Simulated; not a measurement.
**Angle-resolved view of monolayer ZnBr2**

How far below the vacuum do the levels of monolayer ZnBr2 lie, and where along the normal do they sit?

Main program and level: unnamed code; DFT, r2SCAN, plane-wave PAW, default files, scalar-relativistic.

## (1) Starting point

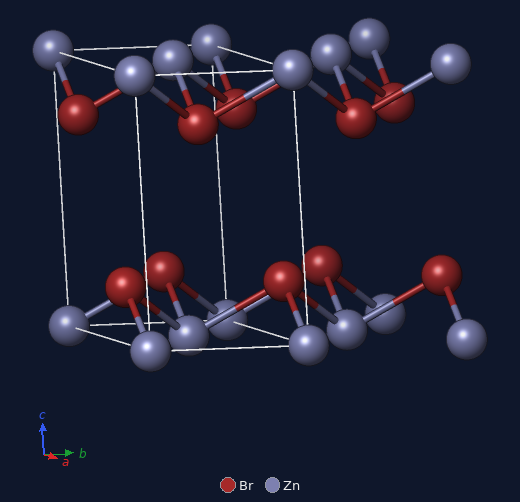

The starting structure, seen slightly off an axis (bromine red, zinc blue). 1×2×1 cells are drawn. This picture shows the conventional cell, with its axes. Some periodic images of atoms are drawn too.

## (2) The crystal that the slab is cut from

The crystal itself, as given and without relaxation, is the reference for what the surface changes.

Input file input.yaml:

```yaml
crystal:
  lattice:
    - [3.1604698777, -2.14053195, 0.0]
    - [3.1604698777, 2.14053195, 0.0]
    - [-1.2406701804, 0.0, 6.9558432287]
  atoms:
    - { symbol: Br, position: [0.733387, 0.733387, 0.208397] }
    - { symbol: Br, position: [0.266613, 0.266613, 0.791603] }
    - { symbol: Zn, position: [0.0, 0.0, 0.0] }
kpoints:
  mp_grid: { grid: [8, 8, 4] }
scf:
  occupations: { method: fermi_dirac, width: 0.02 }
  n_extra_bands: 12
hamiltonian:
  xc: r2scan
  pseudopotentials: { kind: paw }
output:
  forces: true
  stress: true
  efg: { contact_densities: true }
  dos:
    projected: true
    de: 0.05
    e_range: [-30, 12]
    nscf_kmesh: { grid: [12, 12, 6] }
```

Launch:

```
$ dft run input.yaml --threads 2 --pin off --max-ram 4096MiB --backend cpu --events-out ev --progress --plain --runs-dir out
```

Numbers of over 12 decimals in the logs are rounded to 6 here.

The log of the run:

```text
scf.n_extra_bands = 12 over 13 filled bands (N_el = 26.0): the run solves 25 bands
Engine: dft, aarch64-unknown-linux-gnu
Pseudopotentials: kind: paw
Pseudopotential: Br, paw, valence charge 7, recommended cutoff 500 eV (meta_gga), Br.paw
Pseudopotential: Zn, paw, valence charge 12, recommended cutoff 500 eV (meta_gga), Zn.paw
Functional definition: r2SCAN
  parameter k0 = 0.174
  parameter k1 = 0.065
  parameter a1 = 4.9479
  exchange = r2scan_x(k0 = k0, k1 = k1, a1 = a1)
  correlation = r2scan_c
Crystal: 3 atoms, lattice volume = 94.114 Å³
Basis set: ecut = 500 eV, 2379 PW (Γ), exchange–correlation on 120×120×216 points (64 copies of the dense FFT grid, shifted against one another)
Bands: 25, of which v1, the nominal top of the filled ones, is band 13 counted from 1 (12 counted from 0)
Symmetry: 4 space group operations
Space group: C2/m (ITA 12), of the structure as read, at distance tolerance 4.5e-5 Å
k-points: 78 of 256
Non-local potential: Br, projectors of the file, l = 0: 2, l = 1: 2, l = 2: 2
Non-local potential: Zn, projectors of the file, l = 0: 2, l = 1: 2, l = 2: 3, l = 3: 1
PAW form: soft (Blöchl's): semilocal exchange-correlation on the pseudo side does not see the compensation charge
PAW frozen core: Br, regenerated for the run's functional (the file was generated under x = pbe(κ = 0.804, μ = 0.219515), c = pbe(β = 0.066725))
PAW frozen core: Zn, regenerated for the run's functional (the file was generated under x = pbe(κ = 0.804, μ = 0.219515), c = pbe(β = 0.066725))
PAW one-centre angular grid: Br, 302 points (default); XC on 160 Gauss nodes
PAW one-centre angular grid: Zn, 590 points (default); XC on 261 of its mesh's 2673 points in the sphere
Initial density: superposition of atomic densities (neutral atoms: chi_scale 0, normalization atom), corrected by the library's trained network
Initial wavefunctions: pseudopotential atomic-orbital guess
Functional: x = r2scan, c = r2scan; τ floored in thin density (d = 2e-4 eV/Å³)
SCF iter   1: F=—  HF=-8914.188951 eV  |F-HF|=—  |Δ(HF+E_count)|=         —  Δρ=9.64e-3  dr2=4.74e-2  dr2_τ=6.52e-3  ethr=1.77e-3  ⟨swp⟩=6.2  Hψ=10347  notcnv=0  defer=124
preconditioner: auto → Resta (q_TF=auto, 2.202 Å⁻¹)  ε∞=2.5  [insulator: Δε(μ)=3.787 eV  Ē_g=15.980 eV  σ=0.020 eV  W_gap=1.00  n_scr=20 (ndim 8)  ℏωp=19.5 eV  f_vac=0.188  D(μ)=0.00/eV (n_scr^D=0)  ε∞_Penn≈2.5]
SCF iter   2: F=—  HF=-8914.187516 eV  |F-HF|=—  |Δ(HF+E_count)|=   1.43e-3  Δρ=1.66e-3  dr2=4.19e-3  dr2_τ=2.25e-4  ethr=1.82e-4  ⟨swp⟩=2.0  Hψ=3947  notcnv=0  defer=421
SCF iter   3: F=—  HF=-8914.186772 eV  |F-HF|=—  |Δ(HF+E_count)|=   7.44e-4  Δρ=2.07e-3  dr2=2.08e-3  dr2_τ=1.75e-5  ethr=1.61e-5  ⟨swp⟩=2.0  Hψ=2902  notcnv=0  defer=421
SCF iter   4: F=—  HF=-8914.186578 eV  |F-HF|=—  |Δ(HF+E_count)|=   1.93e-4  Δρ=2.05e-4  dr2=3.36e-5  dr2_τ=2.47e-6  ethr=8.01e-6  ⟨swp⟩=2.0  Hψ=2876  notcnv=0  defer=421
SCF iter   5: F=—  HF=-8914.186586 eV  |F-HF|=—  |Δ(HF+E_count)|=   7.32e-6  Δρ=6.27e-5  dr2=2.67e-6  dr2_τ=1.07e-7  ethr=1.29e-7  ⟨swp⟩=2.8  Hψ=2816  notcnv=0  defer=421
SCF iter   6: F=—  HF=-8914.186589 eV  |F-HF|=—  |Δ(HF+E_count)|=   3.30e-6  Δρ=8.99e-6  dr2=1.63e-7  dr2_τ=3.24e-9  ethr=1.03e-8  ⟨swp⟩=2.0  Hψ=2387  notcnv=0  defer=421
SCF iter   7: F=-8914.186589 eV  HF=-8914.186589 eV  |F-HF|=6.78e-9  |Δ(HF+E_count)|=   9.89e-9  Δρ=2.31e-6  dr2=7.93e-9  dr2_τ=2.23e-10  ethr=3.85e-10  ⟨swp⟩=11.2  Hψ=11063  notcnv=0
SCF 1 converged in 7 iterations: F = -8914.186589 eV  dr2 = 7.93e-9
  greatest PAW one-centre occupation: 0.989 electrons in one spin orbital (limit 2), on the Zn atom at site 2 (counted from 0), in its partial waves of l = 2
NSCF: frozen V_eff on 242 k-points
SCF converged after 7 iterations
Free energy (F): -8914.186589 eV
Harris-Foulkes:  -8914.186589 eV  (|F-HF|=6.78e-9)
Internal energy: -8914.186589 eV  (E = F + TS)
E sigma→0 (E₀):  -8914.186589 eV
Fermi energy:    2.959761 eV
--- Per-component energies (eV) ---
  E_band       = -101.516370
  E_kinetic    = 396.167116
  E_local      = -3187.029765  (includes V_loc(G=0)·N_el)
  E_nonlocal   = 762.062314
  E_hartree    = 1315.702803
  E_xc         = -622.879369
  E_vxc        = -278.943347  (∫ρ·V_xc dr)
  E_paw        = -6394.994324  (= ΣΔE_a)
  E_vpaw       = -439.381536  (= ΣTr[D̂ρ^β])
  E_aug_tail   = -0.000054  (compensation charges beyond the density's cutoff)
  E_vtau       = 14.203816  (kinetic-family band-sum trace: ∫τ·v_τ [+ j·A + Jᵃ·Aᵃ] dr)
  E_ewald      = -1182.716305
  E_core_change = -0.499006  (= ΣΔE_core)
  E_smearing   = -0.000000  (= −TS)
  E_closure    = -0.000000  (closes the sum)
  Σ components = -8914.186589   (vs F -8914.186589, Δ=0.00e0)
--- Forces (eV/Å), atoms counted from 1 ---
  atom   1  Br     0.04352707    -0.00000000    -0.07614288
  atom   2  Br    -0.04352707     0.00000000     0.07614288
  atom   3  Zn     0.00000000     0.00000000    -0.00000000
  max |Σ_I F_I| component: 6.94e-18 eV/Å
--- Stress (GPa, compression-positive) ---
       -1.299421       0.000000       0.204641
        0.000000      -2.656280       0.000000
        0.204641       0.000000      -0.701940
  P = ⅓ Tr σ = -1.5525 GPa (-15.525 kbar)
--- PAW observables at the nuclei: V_zz in 10²¹ V/m², potentials from the cell's mean, atoms counted from 1 ---
  atom   1  Br V_zz =   +18.277233   η = 0.4986   by run symmetry: allowed
            electrostatic potential = -4904.648777 V   contact ρ = 293002.147717 e/Å³
  atom   2  Br V_zz =   +18.277233   η = 0.4986   by run symmetry: allowed
            electrostatic potential = -4904.648777 V   contact ρ = 293002.147717 e/Å³
  atom   3  Zn V_zz =    -8.688177   η = 0.1507   by run symmetry: allowed
            electrostatic potential = -3938.604876 V   contact ρ = 166439.472975 e/Å³
--- Band table (eV; the first three rows and the last of 78) ---
  k-point 0: bands = [... 9 lower, 0.5821, 0.7891, 0.9486, 0.9662, 4.8247, 6.8451, 8.2823, 10.1228, ... 8 higher]
  k-point 1: bands = [... 9 lower, 0.5969, 0.7714, 0.8178, 0.9733, 5.1343, 6.8648, 8.2995, 9.7815, ... 8 higher]
  k-point 2: bands = [... 9 lower, 0.6154, 0.7292, 0.7500, 0.9766, 5.4555, 6.8760, 8.3171, 9.4847, ... 8 higher]
  k-point 77: bands = [... 9 lower, -0.9485, -0.3491, 0.3932, 0.6060, 5.0853, 7.6863, 9.7144, 9.7752, ... 8 higher]
```

Run time: 31 s. Hardware: 2 threads of Arm Neoverse V2, shared host; peak memory 0.71 GiB; 62 s of CPU time.

Numbers from this step:

* free energy: -8914.1866 eV
* Fermi energy: 2.960 eV
* symmetry operations: 4
* pressure: -1.553 GPa
* gap on the k-mesh: 3.767 eV
* zero of energy: valence-band maximum
* share of occupied states in no projected shell: 0.0071 of the occupied states in the window

Simulated valence spectra by photon energy, shown to 13 eV, since a deeper line would dwarf them at some energies; the 100 % can be that line's tail at the edge; this run's widths, added to any smearing of the DOS itself: Gaussian 0.45 eV, Lorentzian 0.1 eV. Intensity against binding energy, zero at the valence-band maximum; values in % of the maximum within 13 eV:

```
binding energy (eV)  40.8 eV   60 eV  1486.7 eV  5950 eV
                  0     5.08    1.65       13.5     42.4
                  2     5.03    1.46       13.8     44.5
                  4     1.89    1.20       4.08     13.1
                  6     17.4    17.3       17.8     13.9
                  8    0.186   0.179      0.216    0.310
                 10   0.0607  0.0577      0.101    0.322
                 12   0.0419  0.0421      0.195     1.18
```

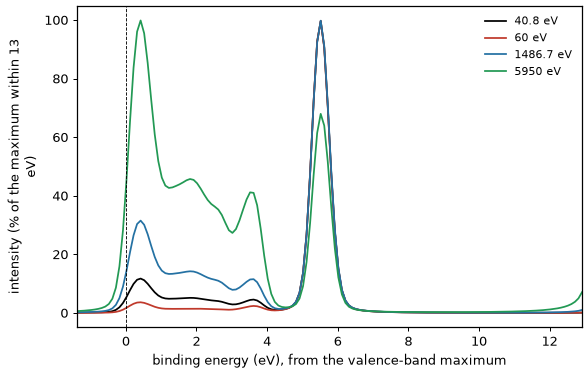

Intensity against binding energy.

The spectra weight each projected shell by its atomic cross section (Dirac–Hartree–Slater) and angular factor, for unpolarised light with the analyser at 54.7° from the beam. Broadening, on top of any smearing of the DOS itself: a Gaussian of 0.45 eV and a Lorentzian of 0.1 eV plus 0 times the binding energy (full widths), Fermi edge at 77 K. Curves are cut 10 eV under the photon energy, above any shell that the free atom's threshold puts out of reach, or at the lower edge of the window: 15.8 eV at 40.8 eV, 15.8 eV at 60 eV, 15.8 eV at 1486.7 eV and 15.8 eV at 5950 eV. Dipole terms alone, which is rough above 3 keV; no background, satellites or final-state effects.

Share of each shell in the spectrum's area (%), by photon energy:

```
shell  40.8 eV  60 eV  1486.7 eV  5950 eV
Br 4s      2.4    3.5       18.9     46.9
Br 4p     22.5    6.1       37.5     42.2
Zn 4s      0.3    0.3        1.1      2.5
Zn 3d     74.8   90.1       42.4      8.4
```

Cross sections used, in Mb an electron:

```
shell  40.8 eV  60 eV  1486.7 eV  5950 eV
Br 4s    0.062  0.093     0.0013   7.8e-5
Br 4p     0.20  0.057     8.7e-4   2.4e-5
Zn 4s    0.047  0.040     4.0e-4   2.2e-5
Zn 3d     0.76   0.93     0.0011   5.4e-6
```

(Continued in part 2 of 4.)

[Logs are printed without paths, hosts, clocks, repeated set-up lines and the standing remarks that a program may print on its own settings, such as how far it seeks lower states.]

[Hosts, paths, dates, database ids (printed as entryN), source tags and the programs' standing remarks are cut or masked in the printed files.]

[Maps of the electrostatic potential energy from the program leave out the sawtooth potential of an applied field or a dipole correction, so their vacuum need not be flat; work functions include it.]
